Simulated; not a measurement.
# AlCO+ (quintet): one geometry, many settings

What do other methods and options give for AlCO+ (quintet) at this geometry, and how long do they take?

Method: the settings change from run to run; program: unnamed code, Gaussian basis.

28 further runs of the same task are left out: 2 for a known fault of the program, 8 that didn't finish, 18 set aside as unsound or not needed.

### 1 What is computed

The geometry is a PBE0/def2-TZVP stationary point (not a proven minimum) of the parent state, kept for this charge and spin.

3 atoms, charge 1, spin multiplicity 5.

Atoms are counted from 1 here; the program's logs count them from 0.

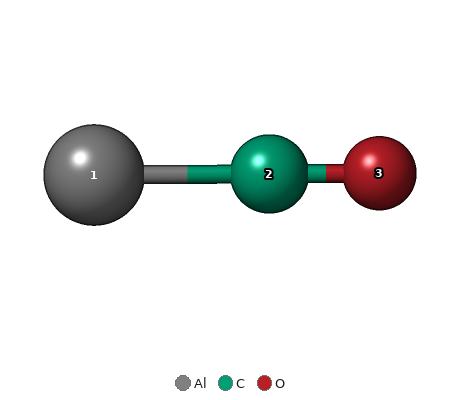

The geometry (aluminium grey, carbon teal, oxygen red); atoms are numbered from 1 in the order of the file.

### 2 MP2 on UHF/cc-pVDZ

Input file in.yaml:

```yaml
crystal:
  periodic: [false, false, false]
  atoms:
    - {symbol: Al, position_ang: [0.000000, 0.000000, 1.617200]}
    - {symbol: C, position_ang: [0.000000, 0.000000, -0.229400]}
    - {symbol: O, position_ang: [0.000000, 0.000000, -1.387800]}
basis:
  gaussian: {orbitals: cc-pVDZ}
total_charge: 1
magnetization: {spin_polarized: true, initial_magnetization: 4}
correlation: {method: mp2, electrons: outside_noble_gas}
output: {forces: true}
```

Launch:

```
dft run in.yaml --threads 1 --pin off --events-out ev --progress --plain --max-ram 2393MiB
```

The program printed:

```text
Functional definition: HF
  name "HF"
  cite "Fock, Z. Phys. 61, 126 (1930) doi:10.1007/BF01340294"
  parent pbe
  exchange = exact_x
  correlation = 0
444 factors; integrals over basis functions are off by at most 1.3e-3 eV
mean field evaluation 1: about -9627.5580 eV, gradient 3.3e1 eV
mean field evaluation 2: about -9627.5639 eV, gradient 3.3e1 eV
mean field evaluation 4: about -9634.0136 eV, gradient 4.7e0 eV
mean field evaluation 8: about -9634.4422 eV, gradient 9.9e-1 eV
mean field evaluation 16: about -9634.5326 eV, gradient 3.4e-6 eV
mean field evaluation 32: about -9634.4945 eV, gradient 2.0e0 eV
mean field evaluation 64: about -9634.0980 eV, gradient 1.2e-4 eV
mean field evaluation 96: about -9634.0914 eV, gradient 2.0e0 eV
mean field evaluation 128: about -9631.1086 eV, gradient 2.2e0 eV
mean field evaluation 160: about -9634.5326 eV, gradient 5.1e-4 eV
mean field -9637.21460738 eV, -354.1611044827 hartree, gradient 8.3e-7 eV, S^2 6.016789; 13 other end points of the search recorded, 0 dependent functions left out
7 core orbitals not correlated: weight in the atoms' cores, before any rotation towards them, 1.000 or more for the frozen orbitals, at most 0.000 for the correlated occupied ones
reference -9637.21460738 eV, -354.1611044827 hartree; 8, 4 occupied and 31, 35 virtual orbitals, 444 factors
second order -6.44065509 eV of doubles, -0.00000000 eV of singles
the calculation of the forces begins
Total energy: -9643.65526248 eV, -354.3977941917 hartree
Atom 0 at     0.000000     0.000000     1.617200 Å, force     0.000000     0.000000    -0.039973 eV/Å
Atom 1 at     0.000000     0.000000    -0.229400 Å, force     0.000000    -0.000000    16.432457 eV/Å
Atom 2 at     0.000000     0.000000    -1.387800 Å, force    -0.000000     0.000000   -16.392485 eV/Å
Dipole moment:    -0.000000     0.000000     0.763328 e Å
```

Run time: 2 s. Hardware: 1 thread of Arm Neoverse V2, shared host.

From the report: ⟨S²⟩ of the determinant 6.017 (pure quintet: 6.00).

### 3 CCSD on ROHF/cc-pVDZ

in.yaml, as its differences from that of step 2:

```diff
@@ -9,4 +9,4 @@
 total_charge: 1
-magnetization: {spin_polarized: true, initial_magnetization: 4}
-correlation: {method: mp2, electrons: outside_noble_gas}
-output: {forces: true}
+magnetization: {spin_polarized: false, initial_magnetization: 4}
+hamiltonian: {pseudopotentials: {relativity: scalar}}
+correlation: {method: ccsd, electrons: valence}
```

Launched as before.

The program printed:

```text
Functional definition: HF
  name "HF"
  cite "Fock, Z. Phys. 61, 126 (1930) doi:10.1007/BF01340294"
  parent pbe
  exchange = exact_x
  correlation = 0
444 factors; integrals over basis functions are off by at most 1.3e-3 eV
mean field evaluation 1: about -9639.6379 eV, gradient 4.3e1 eV
mean field evaluation 2: about -9639.6433 eV, gradient 4.3e1 eV
mean field evaluation 4: about -9646.1191 eV, gradient 5.6e0 eV
mean field evaluation 8: about -9646.3346 eV, gradient 1.5e0 eV
mean field evaluation 16: about -9647.3384 eV, gradient 3.6e0 eV
mean field evaluation 32: about -9646.3273 eV, gradient 1.5e0 eV
mean field evaluation 64: about -9646.7021 eV, gradient 4.6e-2 eV
mean field evaluation 96: about -9646.8866 eV, gradient 2.4e-6 eV
mean field evaluation 128: about -9649.4246 eV, gradient 6.8e-1 eV
mean field evaluation 160: about -9645.9962 eV, gradient 1.1e0 eV
mean field evaluation 192: about -9649.4314 eV, gradient 1.4e-6 eV
mean field evaluation 224: about -9646.2449 eV, gradient 2.8e-3 eV
mean field evaluation 256: about -9643.4949 eV, gradient 7.8e-1 eV
mean field evaluation 288: about -9646.0164 eV, gradient 6.1e-3 eV
mean field evaluation 320: about -9642.3776 eV, gradient 3.4e1 eV
mean field evaluation 352: about -9646.8866 eV, gradient 2.5e-3 eV
mean field evaluation 384: about -9645.2999 eV, gradient 1.1e0 eV
mean field evaluation 416: about -9644.9050 eV, gradient 1.2e0 eV
mean field evaluation 448: about -9642.7524 eV, gradient 5.1e-1 eV
mean field evaluation 480: about -9641.2800 eV, gradient 6.2e0 eV
mean field evaluation 512: about -9643.6250 eV, gradient 2.5e-1 eV
mean field evaluation 544: about -9641.7923 eV, gradient 1.6e0 eV
mean field evaluation 576: about -9643.3326 eV, gradient 3.4e-1 eV
mean field evaluation 608: about -9640.5389 eV, gradient 5.9e0 eV
mean field evaluation 640: about -9649.3971 eV, gradient 1.5e0 eV
mean field evaluation 672: about -9646.3098 eV, gradient 2.1e0 eV
mean field evaluation 704: about -9644.9059 eV, gradient 4.3e-1 eV
mean field evaluation 736: about -9649.4314 eV, gradient 2.3e-4 eV
mean field evaluation 768: about -9646.0164 eV, gradient 7.8e-4 eV
mean field evaluation 800: about -9645.3004 eV, gradient 1.8e-1 eV
mean field evaluation 832: about -9644.9027 eV, gradient 7.3e-4 eV
mean field evaluation 864: about -9645.2979 eV, gradient 2.9e-2 eV
mean field evaluation 896: about -9649.4314 eV, gradient 3.5e-3 eV
mean field evaluation 928: about -9645.4364 eV, gradient 8.2e0 eV
mean field evaluation 960: about -9644.9027 eV, gradient 1.4e-3 eV
mean field evaluation 992: about -9646.8864 eV, gradient 5.0e-2 eV
mean field evaluation 1024: about -9646.1873 eV, gradient 2.9e0 eV
mean field evaluation 1056: about -9649.4020 eV, gradient 1.5e0 eV
mean field evaluation 1088: about -9649.4314 eV, gradient 3.3e-2 eV
mean field evaluation 1120: about -9646.8684 eV, gradient 1.4e0 eV
mean field evaluation 1152: about -9646.0164 eV, gradient 5.9e-4 eV
mean field evaluation 1184: about -9645.0869 eV, gradient 3.9e0 eV
mean field evaluation 1216: about -9646.6937 eV, gradient 4.7e-1 eV
mean field -9649.43143824 eV, -354.6100647357 hartree, gradient 1.4e-6 eV, S^2 6.000000; 15 other end points of the search recorded, 0 dependent functions left out
mean field evaluation 1248: about -9646.9695 eV, gradient 5.7e-1 eV
mean field evaluation 1280: about -9647.4184 eV, gradient 6.3e0 eV
determinant -9649.43143824 eV, -354.6100647357 hartree, with singles and doubles -9656.88451588 eV, -354.8839602873 hartree
determinant -9646.88657003 eV, -354.5165425540 hartree, with singles and doubles -9653.98081359 eV, -354.7772511961 hartree
determinant -9646.70837534 eV, -354.5099940198 hartree, with singles and doubles -9655.15737537 eV, -354.8204890442 hartree
determinant -9646.29933830 eV, -354.4949621859 hartree, with singles and doubles -9655.14929199 eV, -354.8201919855 hartree
determinant -9646.24492220 eV, -354.4929624310 hartree, with singles and doubles -9655.22221124 eV, -354.8228717183 hartree
determinant -9646.01639804 eV, -354.4845643232 hartree, with singles and doubles -9653.03728226 eV, -354.7425770594 hartree
7 core orbitals not correlated: weight in the atoms' cores, before any rotation towards them, 1.000 or more for the frozen orbitals, at most 0.000 for the correlated occupied ones
reference -9649.43143824 eV, -354.6100647357 hartree; 8, 4 occupied and 31, 35 virtual orbitals, 444 factors
second order -6.56682321 eV of doubles, -0.15004890 eV of singles
cycle   1  -7.45428728 eV  change   -1.2e-3 eV  update   1.7e-3
cycle   2  -7.45485847 eV  change   -5.7e-4 eV  update   1.2e-3
cycle   3  -7.45527710 eV  change   -4.2e-4 eV  update   7.6e-4
cycle   4  -7.45529058 eV  change   -1.3e-5 eV  update   2.3e-4
cycle   5  -7.45560124 eV  change   -3.1e-4 eV  update   9.5e-5
cycle   6  -7.45574364 eV  change   -1.4e-4 eV  update   5.1e-5
cycle   7  -7.45571116 eV  change    3.2e-5 eV  update   2.7e-5
cycle   8  -7.45568982 eV  change    2.1e-5 eV  update   1.1e-5
cycle   9  -7.45568864 eV  change    1.2e-6 eV  update   3.7e-6
Total energy: -9656.88712688 eV, -354.8840562395 hartree
Relativity: scalar
```

Wall time 7 s (1 thread of Arm Neoverse V2, shared host).

From the report: correlation -7.4557 eV; T1 0.027; largest double amplitude 0.08.

### 4 MP2 on UHF/cc-pVDZ

in.yaml, as its differences from that of step 3:

```diff
@@ -9,4 +9,5 @@
 total_charge: 1
-magnetization: {spin_polarized: false, initial_magnetization: 4}
+magnetization: {spin_polarized: true, initial_magnetization: 4}
 hamiltonian: {pseudopotentials: {relativity: scalar}}
-correlation: {method: ccsd, electrons: valence}
+correlation: {method: mp2, electrons: outside_noble_gas}
+output: {forces: true}
```

Launched as before.

The program printed:

```text
Functional definition: HF
  name "HF"
  cite "Fock, Z. Phys. 61, 126 (1930) doi:10.1007/BF01340294"
  parent pbe
  exchange = exact_x
  correlation = 0
444 factors; integrals over basis functions are off by at most 1.3e-3 eV
mean field evaluation 1: about -9639.9966 eV, gradient 3.3e1 eV
mean field evaluation 2: about -9640.0025 eV, gradient 3.3e1 eV
mean field evaluation 4: about -9646.4632 eV, gradient 4.7e0 eV
mean field evaluation 8: about -9646.8910 eV, gradient 9.8e-1 eV
mean field evaluation 16: about -9646.9801 eV, gradient 1.2e-2 eV
mean field evaluation 32: about -9649.6554 eV, gradient 6.6e-1 eV
mean field evaluation 64: about -9647.1279 eV, gradient 7.1e-5 eV
mean field evaluation 96: about -9649.6722 eV, gradient 1.9e-6 eV
mean field evaluation 128: about -9647.4184 eV, gradient 6.3e0 eV
mean field evaluation 160: about -9642.3004 eV, gradient 3.1e1 eV
mean field -9649.67224374 eV, -354.6189141747 hartree, gradient 7.8e-7 eV, S^2 6.016856; 14 other end points of the search recorded, 0 dependent functions left out
7 core orbitals not correlated: weight in the atoms' cores, before any rotation towards them, 1.000 or more for the frozen orbitals, at most 0.000 for the correlated occupied ones
reference -9649.67224374 eV, -354.6189141747 hartree; 8, 4 occupied and 31, 35 virtual orbitals, 444 factors
second order -6.44217009 eV of doubles, -0.00000000 eV of singles
the calculation of the forces begins
Total energy: -9656.11441383 eV, -354.8556595590 hartree
Relativity: scalar
Atom 0 at     0.000000     0.000000     1.617200 Å, force     0.000000     0.000000    -0.064082 eV/Å
Atom 1 at     0.000000     0.000000    -0.229400 Å, force    -0.000000     0.000000    16.423083 eV/Å
Atom 2 at     0.000000     0.000000    -1.387800 Å, force    -0.000000    -0.000000   -16.359002 eV/Å
Dipole moment:    -0.000000    -0.000000     0.763389 e Å
```

Run time: 2.1 s. Hardware: 1 thread of Arm Neoverse V2, shared host.

From the report: ⟨S²⟩ of the determinant 6.017 (pure quintet: 6.00).

### 5 BCCD on UHF/6-31G

Input file in.yaml:

```yaml
crystal:
  periodic: [false, false, false]
  atoms:
    - {symbol: Al, position_ang: [0.000000, 0.000000, 1.617200]}
    - {symbol: C, position_ang: [0.000000, 0.000000, -0.229400]}
    - {symbol: O, position_ang: [0.000000, 0.000000, -1.387800]}
basis:
  gaussian: {orbitals: 6-31G}
total_charge: 1
magnetization: {spin_polarized: true, initial_magnetization: 4}
correlation: {method: bccd, electrons: valence, diis_vectors: 2}
```

Same command.

The program printed:

```text
Functional definition: HF
  name "HF"
  cite "Fock, Z. Phys. 61, 126 (1930) doi:10.1007/BF01340294"
  parent pbe
  exchange = exact_x
  correlation = 0
340 factors; integrals over basis functions are off by at most 2.0e-4 eV
mean field evaluation 1: about -9625.1626 eV, gradient 3.1e1 eV
mean field evaluation 2: about -9625.5302 eV, gradient 3.0e1 eV
mean field evaluation 4: about -9631.5159 eV, gradient 4.1e0 eV
mean field evaluation 8: about -9632.2035 eV, gradient 5.3e-1 eV
mean field evaluation 16: about -9632.2536 eV, gradient 7.7e-2 eV
mean field evaluation 32: about -9632.2538 eV, gradient 3.7e-6 eV
mean field evaluation 64: about -9632.2533 eV, gradient 1.1e-1 eV
mean field evaluation 96: about -9633.2019 eV, gradient 1.1e1 eV
mean field evaluation 128: about -9625.6912 eV, gradient 2.3e1 eV
mean field evaluation 160: about -9634.6183 eV, gradient 1.0e0 eV
mean field evaluation 192: about -9632.0444 eV, gradient 9.4e-1 eV
mean field evaluation 224: about -9634.6787 eV, gradient 1.2e-1 eV
mean field evaluation 256: about -9631.8773 eV, gradient 2.5e0 eV
mean field evaluation 288: about -9630.4426 eV, gradient 5.3e-4 eV
mean field evaluation 320: about -9631.2329 eV, gradient 1.3e-1 eV
mean field evaluation 352: about -9629.8948 eV, gradient 1.5e1 eV
mean field evaluation 384: about -9634.6787 eV, gradient 8.5e-3 eV
mean field evaluation 416: about -9632.0863 eV, gradient 1.4e-2 eV
mean field evaluation 448: about -9630.9531 eV, gradient 6.0e0 eV
mean field evaluation 480: about -9630.1887 eV, gradient 4.0e0 eV
mean field evaluation 512: about -9628.4921 eV, gradient 3.4e-2 eV
mean field evaluation 544: about -9628.7855 eV, gradient 4.1e-1 eV
mean field evaluation 576: about -9628.0905 eV, gradient 8.3e0 eV
mean field evaluation 608: about -9628.4968 eV, gradient 3.1e-3 eV
mean field evaluation 640: about -9627.6329 eV, gradient 8.7e-1 eV
mean field evaluation 672: about -9627.8886 eV, gradient 2.1e0 eV
mean field evaluation 704: about -9628.9515 eV, gradient 2.7e0 eV
mean field evaluation 736: about -9627.5957 eV, gradient 1.7e1 eV
mean field evaluation 768: about -9632.0863 eV, gradient 5.9e-4 eV
mean field evaluation 800: about -9631.2124 eV, gradient 8.1e-1 eV
mean field evaluation 832: about -9631.2332 eV, gradient 1.2e-3 eV
mean field evaluation 864: about -9630.4248 eV, gradient 7.8e-2 eV
mean field evaluation 896: about -9634.6678 eV, gradient 3.2e-1 eV
mean field evaluation 928: about -9631.2323 eV, gradient 2.8e-1 eV
mean field evaluation 960: about -9630.7687 eV, gradient 3.5e0 eV
mean field evaluation 992: about -9631.0738 eV, gradient 1.4e0 eV
mean field evaluation 1024: about -9631.7719 eV, gradient 1.0e0 eV
mean field -9634.67869468 eV, -354.0679114097 hartree, gradient 2.0e-6 eV, S^2 6.016066; 13 other end points of the search recorded, 0 dependent functions left out
determinant -9634.67869468 eV, -354.0679114097 hartree, with singles and doubles -9639.16668081 eV, -354.2328418579 hartree
determinant -9632.25383552 eV, -353.9787994792 hartree, with singles and doubles -9637.47420196 eV, -354.1706444074 hartree
determinant -9632.08633187 eV, -353.9726438335 hartree, with singles and doubles -9636.27490533 eV, -354.1265710692 hartree
determinant -9631.23318454 eV, -353.9412912474 hartree, with singles and doubles -9635.27951919 eV, -354.0899913032 hartree
determinant -9628.56421333 eV, -353.8432083648 hartree, with singles and doubles -9632.14953625 eV, -353.9749665518 hartree
7 core orbitals not correlated: weight in the atoms' cores, before any rotation towards them, 1.000 or more for the frozen orbitals, at most 0.000 for the correlated occupied ones
reference -9634.67869468 eV, -354.0679114097 hartree; 8, 4 occupied and 16, 20 virtual orbitals, 340 factors
second order -3.87509426 eV of doubles, -0.00000000 eV of singles
cycle   1  -4.46210094 eV  change    2.6e-2 eV  update   2.3e-2
cycle   2  -4.45503468 eV  change    7.1e-3 eV  update   5.1e-3
cycle   3  -4.45708330 eV  change   -2.0e-3 eV  update   3.1e-3
cycle   4  -4.45618689 eV  change    9.0e-4 eV  update   1.6e-3
cycle   5  -4.45744420 eV  change   -1.3e-3 eV  update   1.1e-3
cycle   6  -4.45788667 eV  change   -4.4e-4 eV  update   7.8e-4
cycle   7  -4.45827936 eV  change   -3.9e-4 eV  update   3.9e-4
cycle   8  -4.45849687 eV  change   -2.2e-4 eV  update   2.3e-4
cycle   9  -4.45860101 eV  change   -1.0e-4 eV  update   1.2e-4
cycle  10  -4.45863236 eV  change   -3.1e-5 eV  update   8.3e-5
cycle  11  -4.45865056 eV  change   -1.8e-5 eV  update   5.7e-5
cycle  12  -4.45863647 eV  change    1.4e-5 eV  update   4.1e-5
cycle  13  -4.45863329 eV  change    3.2e-6 eV  update   3.0e-5
cycle  14  -4.45861517 eV  change    1.8e-5 eV  update   2.2e-5
cycle  15  -4.45860398 eV  change    1.1e-5 eV  update   1.7e-5
cycle  16  -4.45859219 eV  change    1.2e-5 eV  update   1.2e-5
cycle  17  -4.45858604 eV  change    6.2e-6 eV  update   8.5e-6
Total energy: -9639.13728072 eV, -354.2317614245 hartree
```

It took 2.4 s on 1 thread of Arm Neoverse V2, shared host.

From the report: ⟨S²⟩ of the determinant 6.016 (pure quintet: 6.00); correlation -4.4586 eV; largest double amplitude 0.09.

### 6 CCSD(T) on UHF/cc-pVDZ

in.yaml, as its differences from that of step 5:

```diff
@@ -7,5 +7,7 @@
 basis:
-  gaussian: {orbitals: 6-31G}
+  gaussian: {orbitals: cc-pVDZ}
 total_charge: 1
 magnetization: {spin_polarized: true, initial_magnetization: 4}
-correlation: {method: bccd, electrons: valence, diis_vectors: 2}
+hamiltonian: {pseudopotentials: {relativity: none}}
+correlation: {method: ccsd_t, electrons: valence}
+output: {forces: true}
```

The command is unchanged.

The program printed:

```text
Functional definition: HF
  name "HF"
  cite "Fock, Z. Phys. 61, 126 (1930) doi:10.1007/BF01340294"
  parent pbe
  exchange = exact_x
  correlation = 0
444 factors; integrals over basis functions are off by at most 1.3e-3 eV
mean field evaluation 1: about -9627.5580 eV, gradient 3.3e1 eV
mean field evaluation 2: about -9627.5639 eV, gradient 3.3e1 eV
mean field evaluation 4: about -9634.0136 eV, gradient 4.7e0 eV
mean field evaluation 8: about -9634.4422 eV, gradient 9.9e-1 eV
mean field evaluation 16: about -9634.5326 eV, gradient 3.4e-6 eV
mean field evaluation 32: about -9634.3042 eV, gradient 1.4e0 eV
mean field evaluation 64: about -9637.2146 eV, gradient 4.7e-4 eV
mean field evaluation 96: about -9635.1716 eV, gradient 1.5e1 eV
mean field evaluation 128: about -9637.1259 eV, gradient 2.5e0 eV
mean field evaluation 160: about -9637.1823 eV, gradient 8.0e-1 eV
mean field evaluation 192: about -9634.6668 eV, gradient 2.1e-1 eV
mean field evaluation 224: about -9634.6680 eV, gradient 8.2e-3 eV
mean field evaluation 256: about -9634.0980 eV, gradient 7.8e-3 eV
mean field evaluation 288: about -9632.6778 eV, gradient 9.0e-3 eV
mean field evaluation 320: about -9637.2146 eV, gradient 3.9e-3 eV
mean field evaluation 352: about -9632.9506 eV, gradient 7.3e0 eV
mean field evaluation 384: about -9635.6079 eV, gradient 4.1e0 eV
mean field evaluation 416: about -9631.3990 eV, gradient 1.2e-1 eV
mean field evaluation 448: about -9630.6489 eV, gradient 1.4e-2 eV
mean field evaluation 480: about -9631.5686 eV, gradient 1.3e0 eV
mean field evaluation 512: about -9631.4368 eV, gradient 3.0e-3 eV
mean field evaluation 544: about -9631.1712 eV, gradient 1.3e-2 eV
mean field evaluation 576: about -9637.2091 eV, gradient 2.8e-1 eV
mean field evaluation 608: about -9634.0947 eV, gradient 2.0e-1 eV
mean field evaluation 640: about -9630.6926 eV, gradient 1.5e-2 eV
mean field evaluation 672: about -9637.1163 eV, gradient 1.3e0 eV
mean field evaluation 704: about -9634.0154 eV, gradient 1.0e0 eV
mean field evaluation 736: about -9634.6680 eV, gradient 3.1e-4 eV
mean field evaluation 768: about -9633.7921 eV, gradient 1.6e-2 eV
mean field evaluation 800: about -9634.0874 eV, gradient 5.3e-2 eV
mean field evaluation 832: about -9633.0897 eV, gradient 1.2e1 eV
mean field evaluation 864: about -9633.0904 eV, gradient 3.7e-3 eV
mean field evaluation 896: about -9634.5305 eV, gradient 2.4e-1 eV
mean field evaluation 928: about -9637.1060 eV, gradient 1.1e0 eV
mean field evaluation 960: about -9634.6415 eV, gradient 1.3e0 eV
mean field evaluation 992: about -9632.6778 eV, gradient 5.9e-3 eV
mean field evaluation 1024: about -9634.0957 eV, gradient 1.2e-1 eV
mean field evaluation 1056: about -9633.2190 eV, gradient 2.8e0 eV
mean field evaluation 1088: about -9631.1323 eV, gradient 7.5e-1 eV
mean field -9637.21460738 eV, -354.1611044827 hartree, gradient 8.3e-7 eV, S^2 6.016789; 13 other end points of the search recorded, 0 dependent functions left out
determinant -9637.21460738 eV, -354.1611044827 hartree, with singles and doubles -9644.43172350 eV, -354.4263286080 hartree
determinant -9634.66795532 eV, -354.0675167456 hartree, with singles and doubles -9641.52443197 eV, -354.3194876150 hartree
determinant -9634.53259070 eV, -354.0625421875 hartree, with singles and doubles -9642.70945277 eV, -354.3630363259 hartree
determinant -9634.09800626 eV, -354.0465715040 hartree, with singles and doubles -9642.75071777 eV, -354.3645527868 hartree
determinant -9633.79214071 eV, -354.0353311523 hartree, with singles and doubles -9640.58437054 eV, -354.2849409945 hartree
7 core orbitals not correlated: weight in the atoms' cores, before any rotation towards them, 1.000 or more for the frozen orbitals, at most 0.000 for the correlated occupied ones
reference -9637.21460738 eV, -354.1611044827 hartree; 8, 4 occupied and 31, 35 virtual orbitals, 444 factors
second order -6.44065509 eV of doubles, -0.00000000 eV of singles
cycle   1  -7.21840768 eV  change   -1.3e-3 eV  update   1.8e-3
cycle   2  -7.21901865 eV  change   -6.1e-4 eV  update   1.3e-3
cycle   3  -7.21939578 eV  change   -3.8e-4 eV  update   8.1e-4
cycle   4  -7.21938801 eV  change    7.8e-6 eV  update   2.5e-4
cycle   5  -7.21974742 eV  change   -3.6e-4 eV  update   1.1e-4
cycle   6  -7.21993491 eV  change   -1.9e-4 eV  update   5.4e-5
cycle   7  -7.21990612 eV  change    2.9e-5 eV  update   2.7e-5
cycle   8  -7.21987630 eV  change    3.0e-5 eV  update   1.2e-5
cycle   9  -7.21987291 eV  change    3.4e-6 eV  update   4.4e-6
cycle  10  -7.21987346 eV  change   -5.5e-7 eV  update   1.8e-6
cycle  11  -7.21987412 eV  change   -6.6e-7 eV  update   9.0e-7
perturbative correction -0.21357052 eV, -0.0078485718 hartree
the calculation of the forces begins
Total energy: -9644.64805202 eV, -354.4342785346 hartree
Atom 0 at     0.000000     0.000000     1.617200 Å, force    -0.000000    -0.000000     0.261492 eV/Å
Atom 1 at     0.000000     0.000000    -0.229400 Å, force     0.000000    -0.000000    16.421816 eV/Å
Atom 2 at     0.000000     0.000000    -1.387800 Å, force    -0.000000     0.000000   -16.683308 eV/Å
Dipole moment:    -0.000000     0.000000     0.715005 e Å
```

Wall time 9 s (1 thread of Arm Neoverse V2, shared host).

From the report: ⟨S²⟩ of the determinant 6.017 (pure quintet: 6.00); correlation -7.4334 eV; T1 0.027; largest double amplitude 0.07.

[end of part 1 of 2]
